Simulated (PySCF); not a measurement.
**Ethene, 1,2-difluoro-, (Z)- (C2H2F2): geometry, NMR shifts, spin-spin couplings, electronic excitations and core binding energies**

Wanted: the NMR shifts, spin-spin couplings, electronic excitations and core binding energies of Ethene, 1,2-difluoro-, (Z)- (C2H2F2) (`F/C=C\F`), by calculation.

Programs: PySCF 2.14.0, with density-fitted response routines of our own. Each step states its level of theory. These are calculated values for one molecule in the gas phase, unless marked as measured. Atoms count from 0, in the outputs and in this text.

**Experimental background.**

G. Saielli, R. Bini, A. Bagno, Computational 19F NMR. 2. Organic compounds, RSC Adv. 2014, ESI (exp. from Berger-Braun-Kalinowski 1994 and Everett 1995) reports: ¹⁹F shift of F0, F3 against CFCl3 (phase not stated) -165 ppm.

NIST CCCBDB Release 22 (SRD 101), experimental dipoles reports, for the gas: dipole moment 2.42 D.

The results are compared with them further down.

### 1 Starting geometry

6 atoms, charge 0, multiplicity 1; geometry from: MMFF94s.

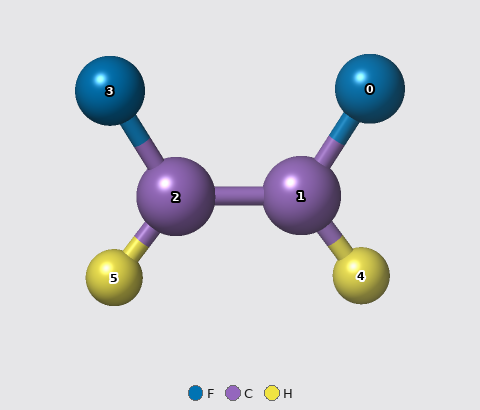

The starting geometry (fluorine blue, carbon purple, hydrogen yellow), atoms numbered; sticks join atoms by distance.

### 2 Relaxing the molecule at PBE0-D3(BJ)/def2-SVP

The job: settings as JSON, then the geometry in Å.

```
{"job": {"xc": "PBE0", "basis": "def2-SVP", "d3": "d3bj", "grid": 1, "kind": "geom"}, "charge": 0, "multiplicity": 1}
F      1.405862     1.007233    -0.037350
C      0.660211    -0.111804    -0.006342
C     -0.665750    -0.071406     0.009920
F     -1.342438     1.090967    -0.003641
H      1.276940    -0.997281     0.002690
H     -1.334825    -0.917710     0.034722
```

What it wrote:

```text
step   0  E = -276.55603782  max force = 0.021226
step   1  E = -276.53804241  max force = 0.064198
step   2  E = -276.54978480  max force = 0.030978
step   3  E = -276.55714636  max force = 0.014006
step   4  E = -276.55770472  max force = 0.005798
step   5  E = -276.55780882  max force = 0.003609
step   6  E = -276.55794864  max force = 0.000905
step   7  E = -276.55794905  max force = 0.000242
optimisation converged
```

It took 7.9 s on 1 thread, shared host.

Along the way: (the energy doesn't fall at every step)

```csv
step,energy from step 0 (eV),largest force component (eV/Å)
0,0.0000,1.0915
1,0.4897,3.3012
2,0.1702,1.5930
3,-0.0302,0.7202
4,-0.0454,0.2981
5,-0.0482,0.1856
6,-0.0520,0.0465
7,-0.0520,0.0124
```

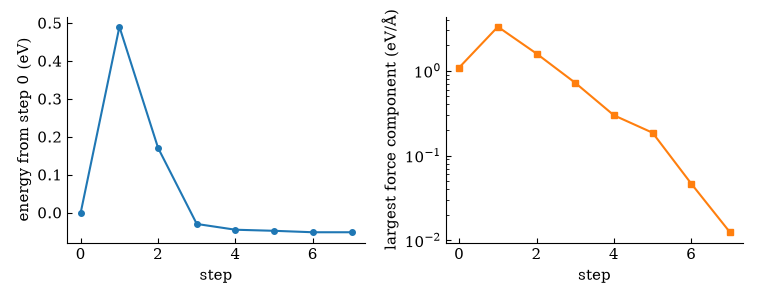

Energy and force, step by step.

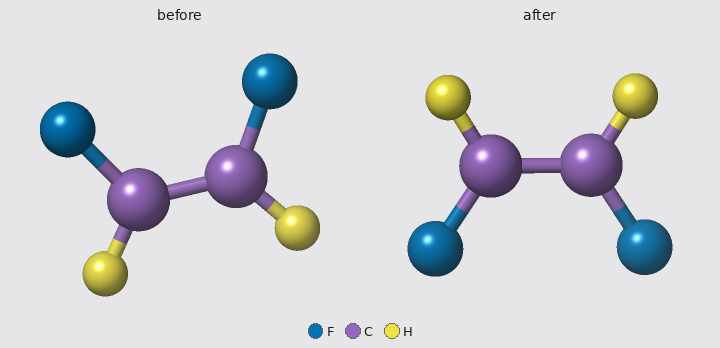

The geometry before (left) and after (right).

Distances of close pairs at the start and the end, largest changes first:

```csv
bond,before (Å),after (Å),change (Å)
F0–C1,1.345,1.325,-0.020
C2–F3,1.345,1.325,-0.020
C1–H4,1.079,1.092,+0.013
C2–H5,1.079,1.092,+0.013
C1–C2,1.327,1.329,+0.003
```

The end geometry stands in the next job.

```csv
at the end point,value
point group (found at 0.08 Å tolerance),C2v
"rotational constants (GHz, main isotopes)","21.821, 5.814, 4.591"
dipole moment (D),2.21
```

### 3 Nuclear shieldings: PBE0/pcSseg-1

The job: settings as JSON, then the geometry in Å.

```
{"job": {"kind": "nmr", "xc": "PBE0", "basis": "pcSseg-1"}, "charge": 0, "multiplicity": 1}
F     -1.609250    -0.660747     0.000756
C     -0.627257     0.228218    -0.000358
C      0.658328    -0.110511    -0.000018
F      1.075266    -1.368020     0.001946
H     -0.949751     1.271898    -0.001439
H      1.452665     0.639161    -0.000886
```

Method: GIAO PBE0/pcSseg-1 NMR shielding, non-relativistic, gas phase.

What it wrote:

```text
coarse grid: 5584 points
cycle   1  E = -276.6684675040  dE =  5.143e-01  |g| = 5.124e-01  |ddm| = 2.079e+00
cycle   2  E = -276.6293085964  dE =  3.916e-02  |g| = 7.371e-01  |ddm| = 7.490e-01
cycle   3  E = -276.7087580507  dE = -7.945e-02  |g| = 5.501e-02  |ddm| = 4.871e-01
cycle   4  E = -276.7092789760  dE = -5.209e-04  |g| = 8.473e-03  |ddm| = 3.370e-02
cycle   5  E = -276.7092947181  dE = -1.574e-05  |g| = 3.243e-03  |ddm| = 8.928e-03
cycle   6  E = -276.7092969896  dE = -2.271e-06  |g| = 2.032e-04  |ddm| = 2.380e-03
final grid: 56368 points
cycle   7  E = -276.7442895012  dE = -1.810e-05  |g| = 4.731e-03  |ddm| = 1.204e-02
cycle   8  E = -276.7442867292  dE =  2.772e-06  |g| = 6.500e-03  |ddm| = 6.603e-03
cycle   9  E = -276.7442942427  dE = -7.513e-06  |g| = 7.664e-04  |ddm| = 3.729e-03
cycle  10  E = -276.7442943414  dE = -9.878e-08  |g| = 7.225e-05  |ddm| = 5.956e-04
cycle  11  E = -276.7442943421  dE = -6.659e-10  |g| = 2.495e-05  |ddm| = 4.999e-05
converged SCF energy = -276.7442943421

GIAO shielding tensors (ppm)
atom      isotropic    diamagn.    paramagn.     s11        s22        s33       span
  0 F      336.403     470.328    -133.925    250.373    287.431    471.404    221.031
  1 C       40.645     250.210    -209.565    -43.072     76.759     88.249    131.321
  2 C       40.645     250.210    -209.565    -43.055     76.747     88.242    131.297
  3 F      336.461     470.328    -133.867    250.465    287.546    471.371    220.905
  4 H       25.062      29.011      -3.948     23.284     24.635     27.268      3.984
  5 H       25.066      29.015      -3.948     23.290     24.639     27.271      3.981
```

Run time: 2.8 s. Hardware: 1 thread, shared host.

The references, computed at this level on geometries of the same kind, shield at (ppm): ¹H TMS 31.27, ¹³C TMS 184.4, ¹⁹F CFCl3 177.2. Their shielding less the atom's gives the shift. The references are single molecules in the gas phase, so shifts against H2O, NH3, PH3, H3PO4 or CFCl3 are not on the usual liquid scales and can be off by tens of ppm. Atoms listed in one row are averaged.

```csv
atoms,environment,σ (ppm),δ (ppm),δ scaled to CDCl3,measured
"C1, C2",alkene CH,40.6,143.8,139.1,–
"H4, H5",hydrogen on an alkene CH,25.06,6.20,6.09,–
"F0, F3",vinylic fluorine,336.4,-159.2,–,-165.0
```

The scaled column applies a straight-line fit of computed shieldings to shifts measured in CDCl3, and one for carbons that bear F (root-mean-square error 0.21 ppm for H, 2.0 ppm for C).

Sources of the measured values: G. Saielli, R. Bini, A. Bagno, Computational 19F NMR. 2. Organic compounds, RSC Adv. 2014, ESI (exp. from Berger-Braun-Kalinowski 1994 and Everett 1995), against CFCl3.

Charges from the same density, by scheme (e):

```csv
atoms,Mulliken,IAO,Hirshfeld,ESP fit
"F0, F3",-0.26,-0.25,-0.08,-0.09
"C1, C2",0.14,0.09,0.01,-0.06
```

Hirshfeld charges:

```csv
atom,value (e)
F0,-0.08
C1,0.01
C2,0.01
F3,-0.08
H4,0.06
H5,0.06
```

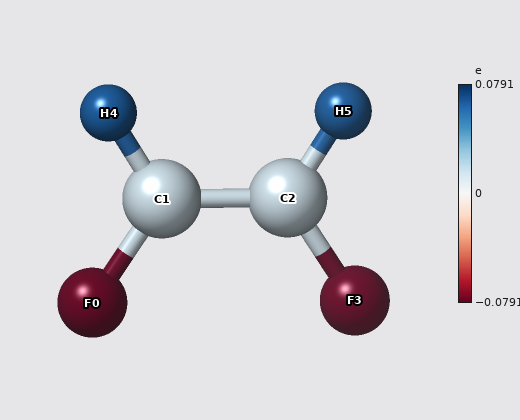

Hirshfeld charges, as colours on the atoms.

Mayer bond orders: F0–C1 0.98, C1–C2 1.82, C2–F3 0.98.

### 4 Spin-spin couplings: B3LYP/pcJ-1

The job, as its differences from that of step 3:

```diff
@@ -1,2 +1,2 @@
-{"job": {"kind": "nmr", "xc": "PBE0", "basis": "pcSseg-1"}, "charge": 0, "multiplicity": 1}
+{"job": {"kind": "j", "xc": "B3LYP", "basis": "pcJ-1"}, "charge": 0, "multiplicity": 1}
 F     -1.609250    -0.660747     0.000756
```

Method: B3LYP/pcJ-1 indirect spin-spin coupling, non-relativistic, gas phase.

What it wrote:

```text
coarse grid: 5584 points
cycle   1  E = -276.9777580998  dE =  4.825e-01  |g| = 5.549e-01  |ddm| = 2.011e+00
cycle   2  E = -276.9192010965  dE =  5.856e-02  |g| = 8.562e-01  |ddm| = 8.403e-01
cycle   3  E = -277.0215891268  dE = -1.024e-01  |g| = 6.842e-02  |ddm| = 5.478e-01
cycle   4  E = -277.0223728094  dE = -7.837e-04  |g| = 1.515e-02  |ddm| = 4.460e-02
cycle   5  E = -277.0224232687  dE = -5.046e-05  |g| = 4.309e-03  |ddm| = 1.334e-02
cycle   6  E = -277.0224269968  dE = -3.728e-06  |g| = 2.733e-04  |ddm| = 2.998e-03
final grid: 56368 points
cycle   7  E = -277.0567805201  dE = -1.055e-04  |g| = 4.766e-03  |ddm| = 9.168e-03
cycle   8  E = -277.0567760841  dE =  4.436e-06  |g| = 7.129e-03  |ddm| = 5.864e-03
cycle   9  E = -277.0567840871  dE = -8.003e-06  |g| = 5.729e-04  |ddm| = 3.845e-03
cycle  10  E = -277.0567841270  dE = -3.990e-08  |g| = 2.625e-04  |ddm| = 5.940e-04
cycle  11  E = -277.0567841408  dE = -1.387e-08  |g| = 1.988e-05  |ddm| = 1.866e-04
cycle  12  E = -277.0567841409  dE = -3.138e-11  |g| = 1.388e-05  |ddm| = 1.710e-05
converged SCF energy = -277.0567841409

Indirect spin-spin couplings (Hz)
  i      j    bonds     total        FC       PSO       DSO        SD
  0 F    1 C    1   -337.676  -327.869    -8.586     0.679    -1.900
  0 F    2 C    2      6.778    19.077   -27.160    -0.263    15.124
  0 F    3 F    3      1.643     1.510   -43.324    -0.432    43.888
  0 F    4 H    2     76.423    72.404     8.115    -1.992    -2.104
  0 F    5 H    3     17.460    23.209    -3.930    -2.477     0.659
  1 C    2 C    1    108.434   111.812    -8.643     0.279     4.986
  1 C    3 F    2      6.718    19.016   -27.150    -0.263    15.115
  1 C    4 H    1    208.888   207.742    -0.329     1.021     0.454
  1 C    5 H    2     27.124    28.265    -0.701    -0.352    -0.087
  2 C    3 F    1   -337.778  -328.046    -8.530     0.679    -1.881
  2 C    4 H    2     27.180    28.320    -0.700    -0.353    -0.088
  2 C    5 H    1    208.848   207.702    -0.330     1.021     0.454
  3 F    4 H    3     17.421    23.164    -3.924    -2.477     0.658
  3 F    5 H    2     76.440    72.412     8.127    -1.993    -2.105
  4 H    5 H    3      2.749     3.041     0.372    -0.561    -0.104
```

Wall time 5.2 s (1 thread, shared host).

A choice of the couplings up to four bonds, sorted by the number of bonds, with means over like pairs; isotopes 13C, 19F, 1H:

```csv
pair,bonds,J (Hz),Fermi contact (Hz),dihedral (°),measured size
F0–C1,1,-337.7,-328.0,–,–
C1–H4,1,208.9,207.7,–,–
C1–C2,1,108.4,111.8,–,–
F0–H4,2,76.4,72.4,–,–
C1–H5,2,27.2,28.3,–,–
F0–C2,2,6.7,19.0,–,5.9
F0–H5,3,17.4,23.2,-180,–
H4–H5,3,2.7,3.0,0,–
F0–F3,3,1.6,1.5,0,18.7
```

Measured values: Jessen and Sauer, arXiv:2312.00705.

Joined with the shifts from before (PBE0/pcSseg-1, unscaled), the couplings predict the line list below for 300 MHz.

¹H NMR δ 6.20 (m, 2H).

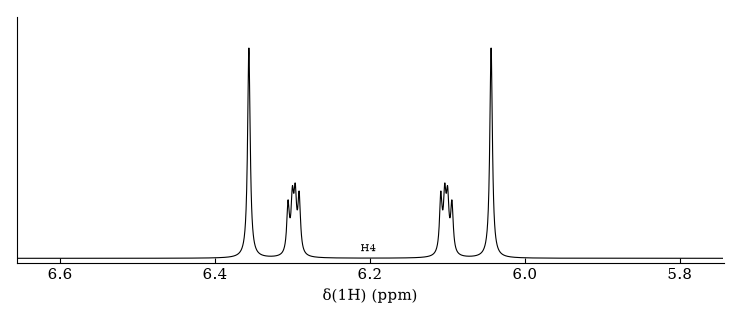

Simulated proton spectrum at 300 MHz, by exact diagonalisation of each spin system; lines 1.2 Hz wide, exchangeable protons uncoupled.

### 5 TDDFT and polarisability: wB97X-D/def2-SVPD

The job, as its differences from that of step 4:

```diff
@@ -1,2 +1,2 @@
-{"job": {"kind": "j", "xc": "B3LYP", "basis": "pcJ-1"}, "charge": 0, "multiplicity": 1}
+{"job": {"kind": "uv", "xc": "wB97X-D", "basis": "def2-SVPD", "ip": true}, "charge": 0, "multiplicity": 1}
 F     -1.609250    -0.660747     0.000756
```

Level: TDDFT wB97X-D/def2-SVPD, vertical, gas phase, core orbitals frozen in the response.

What it wrote:

```text
coarse grid: 5584 points
cycle   1  E = -276.6870550577  dE =  5.245e-01  |g| = 5.411e-01  |ddm| = 2.751e+00
cycle   2  E = -276.6827013843  dE =  4.354e-03  |g| = 6.135e-01  |ddm| = 8.734e-01
cycle   3  E = -276.7416514729  dE = -5.895e-02  |g| = 5.035e-02  |ddm| = 4.427e-01
cycle   4  E = -276.7420620705  dE = -4.106e-04  |g| = 8.209e-03  |ddm| = 5.304e-02
cycle   5  E = -276.7420837071  dE = -2.164e-05  |g| = 2.488e-03  |ddm| = 2.248e-02
cycle   6  E = -276.7420854721  dE = -1.765e-06  |g| = 4.020e-04  |ddm| = 4.288e-03
final grid: 56368 points
cycle   7  E = -276.7766862251  dE = -6.389e-05  |g| = 6.233e-03  |ddm| = 1.203e-01
cycle   8  E = -276.7766860117  dE =  2.133e-07  |g| = 7.189e-03  |ddm| = 1.610e-02
cycle   9  E = -276.7766935714  dE = -7.560e-06  |g| = 4.185e-04  |ddm| = 4.451e-03
cycle  10  E = -276.7766936212  dE = -4.978e-08  |g| = 2.359e-04  |ddm| = 1.385e-03
cycle  11  E = -276.7766936347  dE = -1.350e-08  |g| = 1.644e-05  |ddm| = 4.219e-04
cycle  12  E = -276.7766936349  dE = -1.947e-10  |g| = 8.610e-06  |ddm| = 7.316e-05
converged SCF energy = -276.7766936349

Static polarisability (au): isotropic 27.789, principal 20.991 26.555 35.822

Singlet excitations
state   eV       nm        f      main configurations
  1   6.8729    180.4   0.02887   H->L+1 0.88
  2   7.8475    158.0   0.36128   H->L 0.96
  3   8.0670    153.7   0.00673   H->L+3 0.88
  4   8.6511    143.3   0.00000   H->L+2 0.97
  5   9.1873    135.0   0.00000   H-1->L 0.98
  6   9.4786    130.8   0.03562   H->L+5 0.80, H->L+7 0.10
  7   9.8859    125.4   0.00000   H->L+4 0.91
  8  10.1586    122.0   0.01339   H->L+6 0.76, H-1->L+1 0.19
  9  10.2672    120.8   0.02324   H-1->L+1 0.63, H->L+6 0.21, H-1->L+3 0.11
 10  10.4517    118.6   0.00377   H-2->L 0.92

Triplet excitations (Tamm-Dancoff, eV): 4.5766 6.5706 7.9134 8.5734
Vertical ionisation energy (delta-SCF) = 10.3609 eV
```

Run time: 6.9 s. Hardware: 1 thread, shared host.

The orbitals next to the gap, with their largest atomic shares:

```csv
orbital,eV,atoms
HOMO−3,-15.27,"F3 44 %, F0 44 %, C2 6 %"
HOMO−2,-13.83,"F0 34 %, F3 34 %, C1 10 %"
HOMO−1,-12.90,"F3 28 %, F0 28 %, C2 15 %"
HOMO,-9.58,"C2 33 %, C1 33 %, F0 15 %"
LUMO,2.13,"C1 35 %, C2 35 %, F0 9 %"
LUMO+1,2.20,"C1 33 %, C2 33 %, H4 9 %"
LUMO+2,3.25,"H4 18 %, H5 18 %, F3 17 %"
```

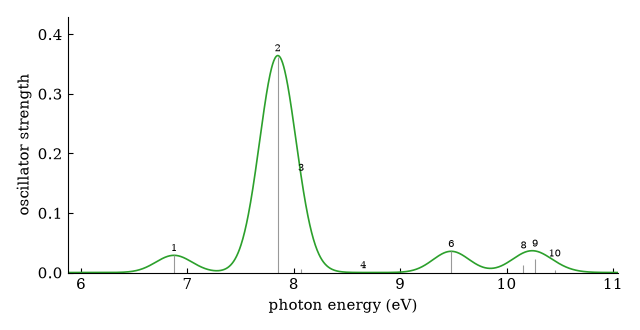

Absorption spectrum from the 10 singlet states computed; above the last one it falls off for lack of states. Lines are broadened to a width of 0.40 eV (Gaussian).

Further results of this job:

```csv
property,computed,measured
dipole moment (D),2.28,2.42
polarisability (Å³),4.12,–
HOMO–LUMO gap (eV),11.71,–
−ε(HOMO) (eV),9.58,–
```

Measured: gas; NIST CCCBDB Release 22 (SRD 101), experimental dipoles.

### 6 Shielding tensors: CAM-B3LYP/pcSseg-2

The job, as its differences from that of step 5:

```diff
@@ -1,2 +1,2 @@
-{"job": {"kind": "uv", "xc": "wB97X-D", "basis": "def2-SVPD", "ip": true}, "charge": 0, "multiplicity": 1}
+{"job": {"kind": "nmr", "xc": "CAM-B3LYP", "basis": "pcSseg-2", "pop": false}, "charge": 0, "multiplicity": 1}
 F     -1.609250    -0.660747     0.000756
```

Method: GIAO CAM-B3LYP/pcSseg-2 NMR shielding, non-relativistic, gas phase.

What it wrote:

```text
coarse grid: 5584 points
cycle   1  E = -277.0332849075  dE =  5.492e-01  |g| = 6.082e-01  |ddm| = 1.634e+00
cycle   2  E = -277.0039136725  dE =  2.937e-02  |g| = 7.909e-01  |ddm| = 6.182e-01
cycle   3  E = -277.0912119785  dE = -8.730e-02  |g| = 5.438e-02  |ddm| = 3.594e-01
cycle   4  E = -277.0916082495  dE = -3.963e-04  |g| = 7.149e-03  |ddm| = 2.191e-02
cycle   5  E = -277.0916212463  dE = -1.300e-05  |g| = 1.773e-03  |ddm| = 9.618e-03
cycle   6  E = -277.0916220084  dE = -7.621e-07  |g| = 5.307e-04  |ddm| = 1.733e-03
final grid: 56368 points
cycle   7  E = -277.0880421615  dE = -3.744e-05  |g| = 2.740e-03  |ddm| = 1.483e-02
cycle   8  E = -277.0880418133  dE =  3.483e-07  |g| = 3.199e-03  |ddm| = 2.218e-03
cycle   9  E = -277.0880432938  dE = -1.481e-06  |g| = 3.078e-04  |ddm| = 1.323e-03
cycle  10  E = -277.0880433054  dE = -1.163e-08  |g| = 1.095e-04  |ddm| = 2.077e-04
cycle  11  E = -277.0880433079  dE = -2.506e-09  |g| = 1.109e-05  |ddm| = 8.857e-05
cycle  12  E = -277.0880433080  dE = -2.422e-11  |g| = 5.066e-06  |ddm| = 1.111e-05
converged SCF energy = -277.0880433080

GIAO shielding tensors (ppm)
atom      isotropic    diamagn.    paramagn.     s11        s22        s33       span
  0 F      345.308     466.657    -121.350    260.768    301.799    473.357    212.589
  1 C       31.928     248.111    -216.183    -57.471     69.515     83.741    141.212
  2 C       31.927     248.114    -216.187    -57.455     69.503     83.732    141.187
  3 F      345.372     466.656    -121.284    260.878    301.927    473.311    212.433
  4 H       24.961      29.697      -4.736     23.085     24.054     27.745      4.660
  5 H       24.965      29.702      -4.737     23.091     24.057     27.748      4.657
```

Wall time 8.8 s (1 thread, shared host).

In short: δ C1 150.6, F0 -159.3, H4 6.37 ppm (means over like atoms).

### 7 Core holes by ΔSCF: SCAN, X2C

The job, as its differences from that of step 6:

```diff
@@ -1,2 +1,2 @@
-{"job": {"kind": "nmr", "xc": "CAM-B3LYP", "basis": "pcSseg-2", "pop": false}, "charge": 0, "multiplicity": 1}
+{"job": {"kind": "xps"}, "charge": 0, "multiplicity": 1}
 F     -1.609250    -0.660747     0.000756
```

Method: delta-SCF UKS SCAN, pcX-2 on the ionised atom, pcseg-1 elsewhere, spin-free X2C.

What it wrote:

```text
ground state, core basis on atom 0 (F), 97 functions
  cycle   1  E = -277.13400345  |g| = 5.56e-01
  cycle   2  E = -277.04004069  |g| = 9.81e-01
  cycle   3  E = -277.17652614  |g| = 9.81e-02
  cycle   4  E = -277.17827224  |g| = 3.58e-02
  cycle   5  E = -277.17847464  |g| = 2.11e-02
  cycle   6  E = -277.17857896  |g| = 5.84e-03
  cycle   7  E = -277.17858758  |g| = 4.73e-04
  E(ground) = -277.17595139 Eh
hole in F 1s of atom 0
  cycle   1  E = -250.79520313  |g| = 2.58e+00
  cycle   2  E = -250.54313582  |g| = 2.22e+00
  cycle   3  E = -251.47900794  |g| = 6.28e-01
  cycle   4  E = -251.53626428  |g| = 5.26e-01
  cycle   5  E = -251.67791828  |g| = 7.67e-02
  cycle   6  E = -251.67871562  |g| = 6.19e-02
  cycle   7  E = -251.68007452  |g| = 1.02e-02
  cycle   8  E = -251.68011551  |g| = 2.70e-03
  cycle   9  E = -251.68011985  |g| = 5.76e-04
  cycle  10  E = -251.68012046  |g| = 2.49e-04
  E(ion) = -251.68326983 Eh   <S^2> = 0.7569   hole on atom = 1.000   binding energy = 693.691 eV
ground state, core basis on atom 1 (C), 97 functions
  cycle   1  E = -277.13754763  |g| = 9.23e-02
  cycle   2  E = -277.13541992  |g| = 1.33e-01
  cycle   3  E = -277.13825604  |g| = 2.45e-02
  cycle   4  E = -277.13831482  |g| = 1.65e-02
  cycle   5  E = -277.13838741  |g| = 1.45e-03
  cycle   6  E = -277.13838820  |g| = 6.23e-04
  cycle   7  E = -277.13838729  |g| = 6.47e-05
  E(ground) = -277.13408848 Eh
hole in C 1s of atom 1
  cycle   1  E = -265.80209756  |g| = 1.50e+00
  cycle   2  E = -264.83358390  |g| = 2.08e+00
  cycle   3  E = -266.23114489  |g| = 5.94e-01
  cycle   4  E = -266.31390346  |g| = 3.51e-01
  cycle   5  E = -266.34924208  |g| = 1.12e-01
  cycle   6  E = -266.35413580  |g| = 2.45e-02
  cycle   7  E = -266.35445606  |g| = 6.36e-03
  cycle   8  E = -266.35449619  |g| = 6.86e-03
  cycle   9  E = -266.35452759  |g| = 2.75e-03
  cycle  10  E = -266.35454865  |g| = 1.26e-03
  cycle  11  E = -266.35455002  |g| = 2.94e-04
  E(ion) = -266.35082557 Eh   <S^2> = 0.7963   hole on atom = 1.000   binding energy = 293.428 eV
```

Wall time 3.8 s (1 thread, shared host).

The holes in one table. −ε is the ground-state orbital energy:

```csv
hole,stands for,environment,ΔSCF (eV),−ε (eV),⟨S²⟩
F1s on F0,"F0, F3",vinylic fluorine,693.69,667.5,0.757
C1s on C1,"C1, C2",alkene CH,293.43,276.1,0.796
```

Each hole run stands for the others of its class of like atoms.

### 8 Comparing the runs: NMR shifts

Shifts (ppm), means over like atoms, with basis size and wall time (the measured row can stand on another reference than the computed rows):

```csv
run,C1,H4,F0,functions,time
PBE0/pcSseg-1,143.8,6.20,-159.2,78,2.8 s
CAM-B3LYP/pcSseg-2,150.6,6.37,-159.3,172,8.8 s
measured,–,–,-165.0,–,–
```

Measured: G. Saielli, R. Bini, A. Bagno, Computational 19F NMR. 2. Organic compounds, RSC Adv. 2014, ESI (exp. from Berger-Braun-Kalinowski 1994 and Everett 1995).

### 9 What came out

| quantity | value |
| --- | --- |
| point group | C2v |
| rotational constants (main isotopes) | 21.82, 5.81, 4.59 GHz |
| ¹³C shifts against TMS (PBE0/pcSseg-1, means over atoms taken as alike) | 143.8 ppm |
| ¹H shifts against TMS (PBE0/pcSseg-1, means over atoms taken as alike) | 6.20 ppm |
| ¹⁹F shifts against CFCl3 (PBE0/pcSseg-1, means over atoms taken as alike) | -159.2 ppm |
| measured, and computed on the same scale | F0 δ -165.0, -159.2 ppm |
| largest coupling of the table (B3LYP/pcJ-1) | ¹J(F,C) F0–C1, -337.7 Hz |
| lowest singlet (wB97X-D/def2-SVPD) | 6.87 eV (180 nm), f = 0.029 |
| brightest single state of those computed | state 2, 7.85 eV, f = 0.361 |
| lowest triplet | 4.58 eV |
| vertical ionisation energy (ΔSCF) | 10.36 eV |
| F1s binding energies, SCAN/pcX-2 | F0 693.69 eV |
| C1s binding energies, SCAN/pcX-2 | C1 293.43 eV |
| range of the shift of C1 | 143.8 to 150.6 ppm |

**Reading.** At PBE0/pcSseg-1: The widest tensor belongs to F0, F3: span 221 ppm, with a paramagnetic part of -134 ppm. Vibration, temperature and solvent are missing from the calculation, so part of the miss against the measured shifts is not the functional's. Of the pairs tabulated at B3LYP/pcJ-1, F0–C1 (mean over like pairs) couples most strongly (-337.7 Hz; Fermi contact -328.0 Hz). Density functionals describe couplings to fluorine poorly, F–F couplings above all, so those rows are rough. The 2 measured couplings differ from the computed sizes by 9.0 Hz on average; vibrational averaging and surroundings are not included. The lowest singlet, at 6.87 eV, is HOMO→LUMO+1 0.88 and is weak; of the 10 states computed, the strongest absorption comes from state 2 at 7.85 eV. The lowest triplet lies 2.30 eV below the lowest singlet (triplets in Tamm-Dancoff, singlets in full TDDFT). At wB97X-D/def2-SVPD, the highest states lie near or above the ionisation energy, where they hang on the basis. ΔSCF puts the ionisation energy at 10.36 eV, 0.78 eV above −ε(HOMO). The dipole moment, 2.28 D, compares with 2.42 D measured. Across the 2 runs the shift of C1 (with its like atoms) moves most, between 143.8 (PBE0/pcSseg-1) and 150.6 ppm (CAM-B3LYP/pcSseg-2).
